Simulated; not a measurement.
**CsPbI2Br: a listed cell, distorted in several ways**

Aim: see how energy, forces, stress and gap of CsPbI2Br answer to further strains and shifts, swapped elements, distortions that keep the symmetry. Nothing is relaxed unless a step says so.

Method: DFT PBE, scalar-relativistic, plane waves, PAW.

1 further run of the same task is left out (set aside as unsound or not needed).

## (1) The structure to begin with

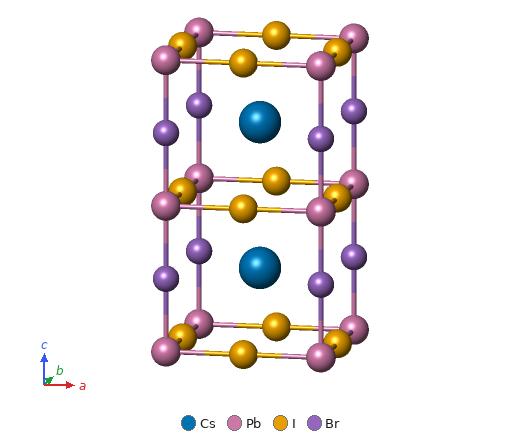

The starting structure, seen slightly off an axis (caesium blue, lead pink, iodine amber, bromine purple). 1×1×2 cells are drawn. Atoms on the faces are drawn again on the opposite ones.

Structure file:

```xyz
5
Lattice="6.3753 0.0000 0.0000 0.0000 6.3753 0.0000 0.0000 0.0000 5.9622" Properties=species:S:1:pos:R:3 pbc="T T T"
Cs    3.1876    3.1876    2.9811
Pb    0.0000    0.0000    0.0000
I     0.0000    3.1876    0.0000
I     3.1876    0.0000    0.0000
Br    0.0000    0.0000    2.9811
```

The structure comes from the Materials Project (structure only).

## (2) One element swapped, cell strained: Cs → Na, first probe

What differs from the listed cell: Na takes all sites of Cs, and lengths are scaled by 0.941 as a first guess of the size; strain xx, yy, zz, yz, xz, xy = -1.8, -1.8, -0.3, +0.0, +0.0, +0.0 %.

Input file input.yaml:

```yaml
crystal:
  lattice:
    - [5.8905207575, 0.0, 0.0]
    - [0.0, 5.8905207575, 0.0]
    - [0.0, 0.0, 5.5929766889]
  atoms:
    - { symbol: Na, position: [0.5, 0.5, 0.5] }
    - { symbol: Pb, position: [0.0, 0.0, 0.0] }
    - { symbol: I, position: [0.0, 0.5, 0.0] }
    - { symbol: I, position: [0.5, 0.0, 0.0] }
    - { symbol: Br, position: [0.0, 0.0, 0.5] }
basis:
  ecutwfc: 420
kpoints:
  mp_grid: { grid: [4, 4, 4] }
hamiltonian:
  xc: pbe
scf:
  occupations: { method: gaussian, width: 0.1 }
output:
  forces: true
  stress: true
  eigenvalues: true
```

The run is started by

```
$ dft run input.yaml --threads 1 --pin off --max-ram 1331MiB --backend cpu --events-out ev --progress --plain --runs-dir out
```

Log:

```text
[... 37 lines left out ...]
SCF 1 converged in 6 iterations: F = -31205.087213 eV  dr2 = 5.90e-8
SCF converged after 6 iterations
Free energy (F): -31205.087213 eV
Harris-Foulkes:  -31205.087213 eV  (|F-HF|=1.68e-8)
Internal energy: -31205.087198 eV  (E = F + TS)
E sigma→0 (E₀):  -31205.087206 eV
Entropy (-TS):   -0.000015 eV (-0.003 meV/atom)
Fermi energy:    5.928950 eV
--- Per-component energies (eV) ---
  E_band       = -1155.864086
  E_kinetic    = 925.609701
  E_local      = -7801.557490  (includes V_loc(G=0)·N_el)
  E_nonlocal   = 354.670490
  E_hartree    = 3564.529537
  E_xc         = -783.633198
  E_vxc        = -547.349464  (∫ρ·V_xc dr)
  E_paw        = -22546.212216  (= ΣΔE_a)
  E_vpaw       = -1216.310725  (= ΣTr[D̂ρ^β])
  E_aug_tail   = 0.000008  (compensation charges beyond the density's cutoff)
  E_ewald      = -4918.494029
  E_smearing   = -0.000015  (= −TS)
  E_closure    = -0.000000  (closes the sum)
  Σ components = -31205.087213   (vs F -31205.087213, Δ=0.00e0)
--- Forces (eV/Å), atoms counted from 1 ---
  atom   1  Na    -0.00000000    -0.00000000     0.00000000
  atom   2  Pb    -0.00000000     0.00000000     0.00000000
  atom   3  I      0.00000000     0.00000000     0.00000000
  atom   4  I      0.00000000     0.00000000     0.00000000
  atom   5  Br     0.00000000    -0.00000000     0.00000000
  max |Σ_I F_I| component: 3.55e-29 eV/Å
--- Stress (GPa, compression-positive) ---
        6.204528       0.000000       0.000000
        0.000000       6.204528       0.000000
        0.000000       0.000000       4.578106
  P = ⅓ Tr σ = 5.6624 GPa (56.624 kbar)
--- Band table (eV; the first three rows and the last of 18) ---
  k-point 0: bands = ["-48.8115", "-39.9800", "-39.9796", "-39.9427", "-39.9415", "-39.9408", "-39.9408", "-39.8535", "-39.8535", "-39.8530", "-39.8527", "-20.7121", "-20.7121", "-20.7110", "-12.0913", "-12.0084", "-11.8283", "-11.8074", "-11.8074", "-9.8907", "-7.9935", "-7.2289", "-1.7960", "-0.1226", "-0.0102", "-0.0102", "2.6073", "2.6073", "2.8191", "2.9242", "2.9277", "2.9277", "6.1480", "9.3201", "9.5602", "9.9034", "9.9850", "9.9850", "11.3366"]
  k-point 1: bands = ["-48.8115", "-39.9800", "-39.9796", "-39.9427", "-39.9415", "-39.9408", "-39.9408", "-39.8535", "-39.8535", "-39.8530", "-39.8526", "-20.7121", "-20.7121", "-20.7110", "-12.0205", "-12.0083", "-11.8283", "-11.8086", "-11.8086", "-9.8920", "-8.1464", "-7.2242", "-2.4868", "0.0964", "0.0964", "1.1882", "2.4246", "2.4246", "2.7835", "2.7883", "2.9226", "2.9226", "6.8089", "9.1605", "9.7237", "9.7363", "9.8462", "9.8462", "10.7224"]
  k-point 2: bands = ["-48.8115", "-39.9800", "-39.9796", "-39.9427", "-39.9415", "-39.9408", "-39.9408", "-39.8535", "-39.8535", "-39.8530", "-39.8526", "-20.7121", "-20.7121", "-20.7111", "-12.0082", "-11.9446", "-11.8282", "-11.8098", "-11.8098", "-9.8943", "-8.3041", "-7.2194", "-2.8451", "0.2205", "0.2205", "1.7533", "2.2164", "2.2164", "2.6627", "2.9307", "2.9307", "3.7049", "7.3114", "8.1778", "8.3316", "9.7406", "9.7406", "9.9804", "11.1282"]
  k-point 17: bands = ["-48.8115", "-39.9796", "-39.9796", "-39.9421", "-39.9421", "-39.9408", "-39.9407", "-39.8536", "-39.8534", "-39.8528", "-39.8528", "-20.7122", "-20.7122", "-20.7111", "-11.9456", "-11.9208", "-11.8326", "-11.8120", "-11.8120", "-9.8877", "-7.7449", "-7.7449", "-4.7771", "1.4395", "1.4395", "1.4446", "2.6902", "3.0820", "3.3950", "3.3950", "3.6479", "5.7099", "6.2855", "6.2855", "6.3552", "6.5482", "11.1141", "11.1141", "11.1408"]
```

Run time: 17 s. Hardware: 1 thread of an Arm CPU, shared host; peak memory 0.46 GiB.

## (3) One element swapped, cell strained: Cs → Na

Changes to input.yaml since step 2:

```diff
@@ -14,3 +14,3 @@
 kpoints:
-  mp_grid: { grid: [4, 4, 4] }
+  mp_grid: { grid: [6, 6, 6] }
 hamiltonian:
@@ -18,3 +18,3 @@
 scf:
-  occupations: { method: gaussian, width: 0.1 }
+  occupations: { method: gaussian, width: 0.02 }
 output:
@@ -23 +23,2 @@
   eigenvalues: true
+  populations: true
```

The run is started by

```
$ dft run input.yaml --threads 1 --pin off --max-ram 1331MiB --backend cpu --events-out ev --progress --plain --runs-dir out
```

Log:

```text
Warning: RAYON_NUM_THREADS=1 ignored (pool sized by the plan → 1); use --threads N
Engine: dft, aarch64-unknown-linux-gnu
Pseudopotentials: kind: paw
Pseudopotential: Na, paw, valence charge 9, recommended cutoff 420 eV (normal), Na.paw
Pseudopotential: Pb, paw, valence charge 14, recommended cutoff 420 eV (normal), Pb.paw
Pseudopotential: I, paw, valence charge 17, recommended cutoff 420 eV (normal), I.paw
Pseudopotential: Br, paw, valence charge 7, recommended cutoff 420 eV (normal), Br.paw
Functional definition: PBE
  parameter kappa = 0.804
  parameter beta = 0.06672455060314922
  exchange = pbe_x(kappa = kappa, mu = beta*pi^2/3)
  correlation = pbe_c(beta = beta)
Crystal: 5 atoms, lattice volume = 194.066 Å³
Basis set: ecut = 420 eV, 3775 PW (Γ), exchange–correlation on 80×80×80 points (8 copies of the dense FFT grid, shifted against one another)
Bands: 39, of which v1, the nominal top of the filled ones, is band 32 counted from 1 (31 counted from 0)
Symmetry: 16 space group operations
Space group: P4/mmm (ITA 123), of the structure as read, at distance tolerance 5.8e-5 Å
k-points: 40 of 216
Non-local potential: Na, projectors of the file, l = 0: 3, l = 1: 2, l = 2: 1
Non-local potential: Pb, projectors of the file, l = 0: 2, l = 1: 2, l = 2: 2, l = 3: 2
Non-local potential: I, projectors of the file, l = 0: 2, l = 1: 2, l = 2: 2, l = 3: 2
Non-local potential: Br, projectors of the file, l = 0: 2, l = 1: 2, l = 2: 2
PAW form: soft (Blöchl's): semilocal exchange-correlation on the pseudo side does not see the compensation charge
PAW one-centre angular grid: Na, 110 points (default); XC on 64 Gauss nodes
PAW one-centre angular grid: Pb, 590 points (default); XC on 64 Gauss nodes
PAW one-centre angular grid: I, 590 points (default); XC on 64 Gauss nodes
PAW one-centre angular grid: Br, 110 points (default); XC on 64 Gauss nodes
Initial density: superposition of atomic densities (neutral atoms: chi_scale 0, normalization atom), corrected by the library's trained network
Initial wavefunctions: pseudopotential atomic-orbital guess
Functional: x = pbe(κ = 0.804, μ = 0.2195149727645171), c = pbe(β = 0.06672455060314922)
SCF iter   1: F=—  HF=-31205.164904 eV  |F-HF|=—  |Δ(HF+E_count)|=         —  Δρ=9.61e-4  dr2=3.26e-3  ethr=1.77e-3  ⟨swp⟩=10.1  Hψ=7913  notcnv=0  defer=4
preconditioner: auto → Resta (q_TF=auto, 2.268 Å⁻¹)  ε∞=2.6  [insulator: Δε(μ)=0.462 eV  Ē_g=12.782 eV  σ=0.020 eV  W_gap=1.00  n_scr=32 (ndim 8)  ℏωp=16.0 eV  f_vac=0.214  D(μ)=0.00/eV (n_scr^D=0)  ε∞_Penn≈2.6]
SCF iter   2: F=—  HF=-31205.164212 eV  |F-HF|=—  |Δ(HF+E_count)|=   6.92e-4  Δρ=5.05e-4  dr2=7.31e-4  ethr=5.10e-6  ⟨swp⟩=3.0  Hψ=3491  notcnv=0  defer=79
SCF iter   3: F=—  HF=-31205.164173 eV  |F-HF|=—  |Δ(HF+E_count)|=   3.88e-5  Δρ=1.65e-4  dr2=1.15e-4  ethr=1.14e-6  ⟨swp⟩=2.0  Hψ=2850  notcnv=0  defer=79
SCF iter   4: F=—  HF=-31205.164169 eV  |F-HF|=—  |Δ(HF+E_count)|=   4.23e-6  Δρ=5.44e-5  dr2=1.51e-5  ethr=1.79e-7  ⟨swp⟩=2.0  Hψ=1876  notcnv=0  defer=79
SCF iter   5: F=—  HF=-31205.164165 eV  |F-HF|=—  |Δ(HF+E_count)|=   4.41e-6  Δρ=1.69e-5  dr2=8.91e-7  ethr=2.37e-8  ⟨swp⟩=2.0  Hψ=2200  notcnv=0  defer=79
SCF iter   6: F=-31205.164165 eV  HF=-31205.164165 eV  |F-HF|=2.33e-9  |Δ(HF+E_count)|=   4.58e-7  Δρ=4.55e-6  dr2=3.21e-8  ethr=1.56e-10  ⟨swp⟩=11.3  Hψ=9183  notcnv=0
SCF 1 converged in 6 iterations: F = -31205.164165 eV  dr2 = 3.21e-8
SCF converged after 6 iterations
Free energy (F): -31205.164165 eV
Harris-Foulkes:  -31205.164165 eV  (|F-HF|=2.33e-9)
Internal energy: -31205.164165 eV  (E = F + TS)
E sigma→0 (E₀):  -31205.164165 eV
Fermi energy:    5.927958 eV
--- Per-component energies (eV) ---
  E_band       = -1156.327250
  E_kinetic    = 925.416049
  E_local      = -7801.036876  (includes V_loc(G=0)·N_el)
  E_nonlocal   = 354.553221
  E_hartree    = 3564.235805
  E_xc         = -783.443547
  E_vxc        = -547.132168  (∫ρ·V_xc dr)
  E_paw        = -22546.394796  (= ΣΔE_a)
  E_vpaw       = -1216.609383  (= ΣTr[D̂ρ^β])
  E_aug_tail   = 0.000008  (compensation charges beyond the density's cutoff)
  E_ewald      = -4918.494029
  E_smearing   = -0.000000  (= −TS)
  E_closure    = -0.000000  (closes the sum)
  Σ components = -31205.164165   (vs F -31205.164165, Δ=0.00e0)
--- Forces (eV/Å), atoms counted from 1 ---
  atom   1  Na     0.00000000    -0.00000000     0.00000000
  atom   2  Pb    -0.00000000    -0.00000000     0.00000000
  atom   3  I      0.00000000     0.00000000     0.00000000
  atom   4  I     -0.00000000     0.00000000     0.00000000
  atom   5  Br    -0.00000000     0.00000000     0.00000000
  max |Σ_I F_I| component: 4.65e-29 eV/Å
--- Stress (GPa, compression-positive) ---
        5.922658       0.000000       0.000000
        0.000000       5.922658       0.000000
        0.000000       0.000000       4.389257
  P = ⅓ Tr σ = 5.4115 GPa (54.115 kbar)
--- Band table (eV; the first three rows and the last of 40) ---
  k-point 0: bands = ["-48.8121", "-40.0067", "-40.0063", "-39.9679", "-39.9666", "-39.9660", "-39.9660", "-39.8722", "-39.8722", "-39.8718", "-39.8714", "-20.7128", "-20.7128", "-20.7117", "-12.0729", "-11.9862", "-11.8043", "-11.7850", "-11.7850", "-9.8969", "-8.0031", "-7.2411", "-1.7812", "-0.1248", "-0.0124", "-0.0124", "2.6003", "2.6003", "2.8102", "2.9148", "2.9190", "2.9190", "6.1440", "9.3150", "9.5605", "9.8991", "9.9853", "9.9853", "11.3357"]
  k-point 1: bands = ["-48.8121", "-40.0067", "-40.0063", "-39.9679", "-39.9666", "-39.9660", "-39.9660", "-39.8722", "-39.8722", "-39.8718", "-39.8714", "-20.7128", "-20.7128", "-20.7117", "-12.0376", "-11.9861", "-11.8043", "-11.7856", "-11.7856", "-9.8983", "-8.0787", "-7.2387", "-2.2093", "0.0391", "0.0391", "0.6224", "2.5131", "2.5131", "2.7432", "2.8456", "2.9136", "2.9136", "6.4654", "9.3128", "9.6429", "9.9069", "9.9069", "10.2772", "10.6030"]
  k-point 2: bands = ["-48.8121", "-40.0067", "-40.0063", "-39.9679", "-39.9666", "-39.9660", "-39.9660", "-39.8722", "-39.8722", "-39.8718", "-39.8714", "-20.7128", "-20.7128", "-20.7118", "-11.9860", "-11.9631", "-11.8043", "-11.7867", "-11.7867", "-9.9019", "-8.2332", "-7.2340", "-2.6748", "0.1535", "0.1535", "1.5765", "2.3173", "2.3173", "2.7153", "2.9168", "2.9168", "3.0353", "7.1865", "8.5846", "9.1017", "9.7896", "9.7896", "9.8463", "11.2394"]
  k-point 39: bands = ["-48.8121", "-40.0063", "-40.0063", "-39.9672", "-39.9672", "-39.9660", "-39.9659", "-39.8723", "-39.8722", "-39.8716", "-39.8716", "-20.7129", "-20.7129", "-20.7118", "-11.9224", "-11.8996", "-11.8087", "-11.7895", "-11.7895", "-9.8976", "-7.7573", "-7.7573", "-4.7650", "1.4334", "1.4334", "1.4372", "2.6827", "3.0737", "3.3860", "3.3860", "3.6374", "5.7120", "6.2933", "6.2933", "6.3627", "6.5455", "11.1091", "11.1091", "11.1393"]
--- Löwdin populations: 5 sites ---
  site symbol       q [e]
     0     Na      8.2384
     1     Pb     13.6823
     2      I     17.2698
     3      I     17.2698
     4     Br      7.3582
  spilling = 0.002836 (of n_electrons = 64.000000)
```

It took 44 s on 1 thread of an Arm CPU, shared host; peak memory 0.53 GiB.

By site:

```csv
atom,Löwdin electrons
Na1,8.24
Pb2,13.68
I3,17.27
I4,17.27
Br5,7.36
```

The Löwdin counts miss 0.18 of the 64 electrons, which the atomic orbitals do not span, so they are no charges.

## (4) Changed: occupations.method methfessel_paxton, occupations.width 0.05, n_extra_bands 1

Changes to input.yaml since step 3:

```diff
@@ -18,7 +18,7 @@
 scf:
-  occupations: { method: gaussian, width: 0.02 }
+  occupations: { method: methfessel_paxton, width: 0.05 }
+  n_extra_bands: 1
 output:
   forces: true
+  eigenvalues: true
   stress: true
-  eigenvalues: true
-  populations: true
```

The run is started by

```
$ dft run input.yaml --threads 1 --pin off --max-ram 1331MiB --backend cpu --events-out ev --progress --plain --runs-dir out
```

Log:

```text
Warning: RAYON_NUM_THREADS=1 ignored (pool sized by the plan → 1); use --threads N
scf.n_extra_bands = 1 over 32 filled bands (N_el = 64.0): the run solves 33 bands
[... 11 set-up lines as earlier in the session ...]
Crystal: 5 atoms, lattice volume = 194.066 Å³
Basis set: ecut = 420 eV, 3775 PW (Γ), exchange–correlation on 80×80×80 points (8 copies of the dense FFT grid, shifted against one another)
Bands: 33, of which v1, the nominal top of the filled ones, is band 32 counted from 1 (31 counted from 0)
[... 2 set-up lines as earlier in the session ...]
k-points: 40 of 216
[... 12 set-up lines as earlier in the session ...]
SCF iter   1: F=—  HF=-31205.164723 eV  |F-HF|=—  |Δ(HF+E_count)|=         —  Δρ=9.10e-4  dr2=3.01e-3  ethr=1.77e-3  ⟨swp⟩=7.4  Hψ=5948  notcnv=0
preconditioner: auto → Resta (q_TF=auto, 2.268 Å⁻¹)  ε∞=3.2  [insulator: Δε(μ)=0.462 eV  Ē_g=10.821 eV  σ=0.050 eV  W_gap=1.00  n_scr=32 (ndim 8)  ℏωp=16.0 eV  f_vac=0.214  D(μ)=-0.00/eV (n_scr^D=0)  ε∞_Penn≈3.2]
SCF iter   2: F=—  HF=-31205.164251 eV  |F-HF|=—  |Δ(HF+E_count)|=   4.73e-4  S|Δr|=    0.00e0  Δρ=5.14e-4  dr2=8.69e-4  ethr=4.70e-6  ⟨swp⟩=2.6  Hψ=3012  notcnv=0
SCF iter   3: F=—  HF=-31205.164185 eV  |F-HF|=—  |Δ(HF+E_count)|=   6.54e-5  S|Δr|=    0.00e0  Δρ=1.44e-4  dr2=9.03e-5  ethr=1.36e-6  ⟨swp⟩=2.8  Hψ=2491  notcnv=0
SCF iter   4: F=—  HF=-31205.164165 eV  |F-HF|=—  |Δ(HF+E_count)|=   2.04e-5  S|Δr|=    0.00e0  Δρ=5.34e-5  dr2=1.69e-5  ethr=1.41e-7  ⟨swp⟩=2.8  Hψ=2594  notcnv=0
SCF iter   5: F=—  HF=-31205.164165 eV  |F-HF|=—  |Δ(HF+E_count)|=   2.13e-7  S|Δr|=    0.00e0  Δρ=1.59e-5  dr2=1.14e-6  ethr=2.63e-8  ⟨swp⟩=2.0  Hψ=2159  notcnv=0
SCF iter   6: F=-31205.164165 eV  HF=-31205.164165 eV  |F-HF|=2.32e-8  |Δ(HF+E_count)|=   2.72e-7  S|Δr|=    0.00e0  Δρ=5.17e-6  dr2=5.44e-8  ethr=1.56e-10  ⟨swp⟩=6.2  Hψ=7506  notcnv=0
SCF 1 converged in 6 iterations: F = -31205.164165 eV  dr2 = 5.44e-8
SCF converged after 6 iterations
Stability not checked: this state was not tested for a lower state beside it, because cold or Methfessel-Paxton smearing, or corrected tetrahedra, fill the levels in a way that the test cannot read (fill_not_monotonic; see scf.lower_state_search)
Free energy (F): -31205.164165 eV
Harris-Foulkes:  -31205.164165 eV  (|F-HF|=2.32e-8)
Internal energy: -31205.164165 eV  (E = F + TS)
E sigma→0 (E₀):  -31205.164165 eV
Fermi energy:    5.927944 eV
Step filling:    the computed levels leave a gap of 0.4320 eV = 8.6 smearing widths at the electron count; against every level under it full and every level over it empty, smearing changes F+E_penalty+E_count by +9.75e-10 meV and its σ→0 estimate by -8.34e-9 meV
--- Per-component energies (eV) ---
  E_band       = -1156.325978
  E_kinetic    = 925.416303
  E_local      = -7801.036774  (includes V_loc(G=0)·N_el)
  E_nonlocal   = 354.552970
  E_hartree    = 3564.235587
  E_xc         = -783.443611
  E_vxc        = -547.132257  (∫ρ·V_xc dr)
  E_paw        = -22546.394620  (= ΣΔE_a)
  E_vpaw       = -1216.608815  (= ΣTr[D̂ρ^β])
  E_aug_tail   = 0.000008  (compensation charges beyond the density's cutoff)
  E_ewald      = -4918.494029
  E_smearing   = 0.000000  (= −TS)
  E_closure    = -0.000000  (closes the sum)
  Σ components = -31205.164165   (vs F -31205.164165, Δ=0.00e0)
--- Forces (eV/Å), atoms counted from 1 ---
  atom   1  Na     0.00000000    -0.00000000     0.00000000
  atom   2  Pb    -0.00000000    -0.00000000     0.00000000
  atom   3  I      0.00000000    -0.00000000     0.00000000
  atom   4  I      0.00000000     0.00000000     0.00000000
  atom   5  Br    -0.00000000     0.00000000     0.00000000
  max |Σ_I F_I| component: 1.15e-28 eV/Å
--- Stress (GPa, compression-positive) ---
        5.922657       0.000000       0.000000
        0.000000       5.922657       0.000000
        0.000000       0.000000       4.389271
  P = ⅓ Tr σ = 5.4115 GPa (54.115 kbar)
--- Band table (eV; the first three rows and the last of 40) ---
  k-point 0: bands = ["-48.8120", "-40.0067", "-40.0063", "-39.9678", "-39.9666", "-39.9659", "-39.9659", "-39.8722", "-39.8722", "-39.8718", "-39.8714", "-20.7127", "-20.7127", "-20.7116", "-12.0729", "-11.9862", "-11.8043", "-11.7849", "-11.7849", "-9.8969", "-8.0031", "-7.2411", "-1.7812", "-0.1248", "-0.0124", "-0.0124", "2.6003", "2.6003", "2.8102", "2.9148", "2.9190", "2.9190", "6.1439"]
  k-point 1: bands = ["-48.8120", "-40.0067", "-40.0063", "-39.9678", "-39.9666", "-39.9659", "-39.9659", "-39.8722", "-39.8722", "-39.8718", "-39.8714", "-20.7127", "-20.7127", "-20.7116", "-12.0376", "-11.9861", "-11.8043", "-11.7855", "-11.7855", "-9.8983", "-8.0786", "-7.2387", "-2.2093", "0.0391", "0.0391", "0.6224", "2.5131", "2.5131", "2.7432", "2.8456", "2.9136", "2.9136", "6.4654"]
  k-point 2: bands = ["-48.8120", "-40.0067", "-40.0063", "-39.9678", "-39.9666", "-39.9659", "-39.9659", "-39.8722", "-39.8722", "-39.8718", "-39.8714", "-20.7127", "-20.7127", "-20.7116", "-11.9860", "-11.9631", "-11.8043", "-11.7867", "-11.7867", "-9.9019", "-8.2332", "-7.2340", "-2.6748", "0.1535", "0.1535", "1.5764", "2.3173", "2.3173", "2.7153", "2.9167", "2.9167", "3.0353", "7.1865"]
  k-point 39: bands = ["-48.8120", "-40.0063", "-40.0063", "-39.9672", "-39.9672", "-39.9660", "-39.9658", "-39.8723", "-39.8721", "-39.8716", "-39.8716", "-20.7127", "-20.7127", "-20.7116", "-11.9224", "-11.8996", "-11.8087", "-11.7895", "-11.7895", "-9.8976", "-7.7573", "-7.7573", "-4.7650", "1.4334", "1.4334", "1.4372", "2.6827", "3.0737", "3.3860", "3.3860", "3.6374", "5.7119", "6.2933"]
```

Wall time 32 s (1 thread of an Arm CPU, shared host); peak memory 0.52 GiB.

```csv
run,ending,energy change,pressure (GPa),gap (eV),force (eV/Å),cycles,time
step 3,converged,0,5.4,0.43,0.00,6,44 s
variant,converged,0.0 meV/atom (σ→0),5.4,0.43,0.00,6,32 s
```

The changed input (smearing and band count) leaves the energy the same to the digits printed.

[end of part 1 of 2]
